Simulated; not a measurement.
**Single-point calculation, with input and output: CH5BOSi**

System: CH5BOSi.
Method: RKS PBE-D4/def2-TZVPP.

The geometry comes from this level: PBE0-D4/def2-TZVP.

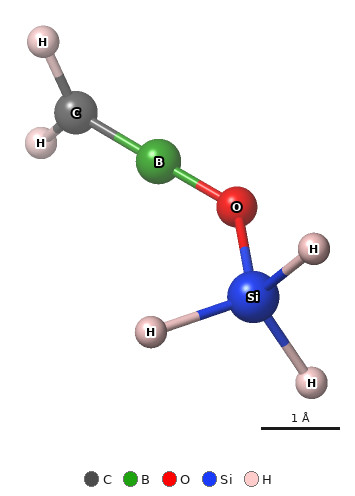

Figure 1. The structure as given in the input (ball-and-stick view, seen at a tilt). Bond lengths as drawn: B–C 1.39 Å, B–O 1.31 Å, C–H 1.08 Å, H–Si 1.48 Å and O–Si 1.67 Å.

### The input
```yaml
crystal:
  periodic: [false, false, false]
  atoms:
    - {symbol: C, position_ang: [-2.052825, 0.902424, -0.260829]}
    - {symbol: B, position_ang: [-0.877172, 0.187859, -0.423975]}
    - {symbol: O, position_ang: [0.226154, -0.490173, -0.588937]}
    - {symbol: Si, position_ang: [1.652449, -0.699071, 0.253197]}
    - {symbol: H, position_ang: [-2.909630, 0.483431, 0.252564]}
    - {symbol: H, position_ang: [-2.168403, 1.908061, -0.646296]}
    - {symbol: H, position_ang: [1.608895, 0.104506, 1.497025]}
    - {symbol: H, position_ang: [2.748886, -0.254136, -0.634396]}
    - {symbol: H, position_ang: [1.771647, -2.142902, 0.551650]}
basis:
  gaussian: {orbitals: def2-TZVPP}
hamiltonian: {xc: pbe, dispersion: d4}
```

Launched with:
```bash
dft run in.yaml --threads 2 --pin off --events-out ev --progress --plain --max-ram 4352MiB
```

### What the program printed
```
Functional definition: PBE
  name "PBE"
  cite "Perdew, Burke & Ernzerhof, Phys. Rev. Lett. 77, 3865 (1996) doi:10.1103/PhysRevLett.77.3865"
  parent pbe
  parameter kappa = 0.804
  parameter beta = 0.06672455060314922
  exchange = pbe_x(kappa = kappa, mu = beta*pi^2/3)
  correlation = pbe_c(beta = beta)
1083 factors; their error is unknown
mean field evaluation 1: about -11698.4563 eV, gradient 8.3e1 eV
mean field evaluation 2: about -11646.7595 eV, gradient 1.4e2 eV
mean field evaluation 4: about -11712.1259 eV, gradient 1.4e1 eV
mean field evaluation 8: about -11712.6770 eV, gradient 1.5e-1 eV
mean field evaluation 16: about -11712.6522 eV, gradient 3.3e-4 eV
mean field -11712.65223592 eV, -430.4320305492 hartree, gradient 2.1e-5 eV, S^2 0.000000; 0 other end points of the search recorded, 0 dependent functions left out
reference -11712.65228141 eV, -430.4320322210 hartree; 19, 19 occupied and 186, 186 virtual orbitals, 1083 factors
Total energy: -11712.80839202 eV, -430.4377691800 hartree
```

### Results in brief

```json
{"quantity": "outcome", "value": "converged"}
{"quantity": "total energy", "value": "−11712.8084 eV"}
{"quantity": "mean-field energy", "value": "−11712.6523 eV"}
{"quantity": "dispersion energy", "value": "−0.1561 eV"}
{"quantity": "SCF solution under orbital rotations", "value": "stable"}
{"quantity": "hardware", "value": "2 threads of Arm Neoverse V1, 23 GiB of memory available, shared host"}
{"quantity": "wall time", "value": "2.7 s (CPU time 5 s)"}
{"quantity": "peak memory", "value": "0.21 GiB"}
```
